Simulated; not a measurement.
# Rhodium: reflectivity from infrared to ultraviolet

Rhodium (Rh), cubic, space group Fm3̄m (No. 225); a = 3.796 Å. The run used LDA, for independent particles, on a mesh of 16 × 16 × 16 k-points. The carriers enter as a Drude term with a damping of 0.05 eV, which is set by hand.

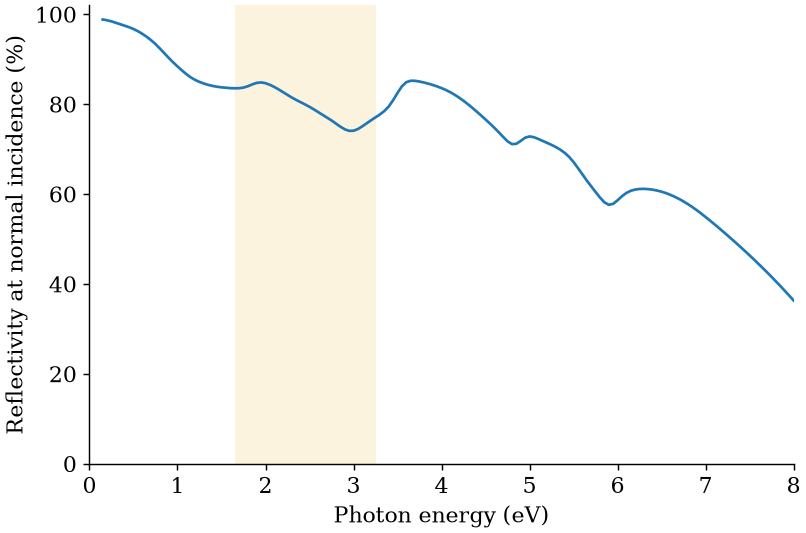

At 0.5 eV the metal reflects 97 % of the light. Within the visible range (shaded) the value runs between 74 and 85 %. Reflectivity falls under one half at 7.3 eV. The carriers alone would have a plasma energy of 10.1 eV; transitions between bands shape the curve as well.

Local fields are left out.

Values given without a source come from calculations.

The run (SCF and optical response, LDA, Rh, 1 atom, k-mesh 13×13×13, cutoff 420 eV, dense mesh 16×16×16) took 7.9 s on 4 threads of Arm Neoverse V2, shared host.
